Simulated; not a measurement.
# Zone-centre vibrations of LiBr

LiBr in the cubic space group Fm3̄m; a = 5.626 Å. Zone-centre modes computed with RPBE by linear response (a plane-wave cutoff of 420 eV and 6 × 6 × 6 k-points), at the computed lattice constants. Each line is drawn with a width of 4 cm⁻¹, chosen for the plot; the lines are those of transverse modes, and the longitudinal ones of polar modes lie higher.

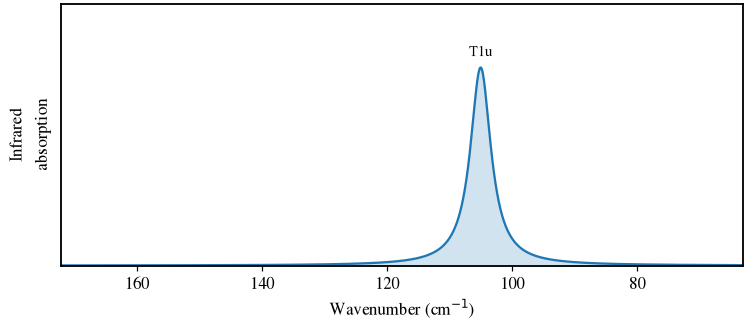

With two atoms in the primitive cell there are 3 optical modes. The two transverse ones lie at 105.0 cm⁻¹; the longitudinal one is lifted by its electric field. The vibrations raise the dielectric constant from 3.25 (electrons alone) to 27.9. By the Lyddane–Sachs–Teller relation the longitudinal partner of the single infrared mode then lies at 308 cm⁻¹.

Run time: 4.3 s on 4 threads of AMD EPYC 7B13 (Zen 3), shared host (DFPT phonons, RPBE, LiBr, 2 atoms, k-mesh 6×6×6, cutoff 420 eV).
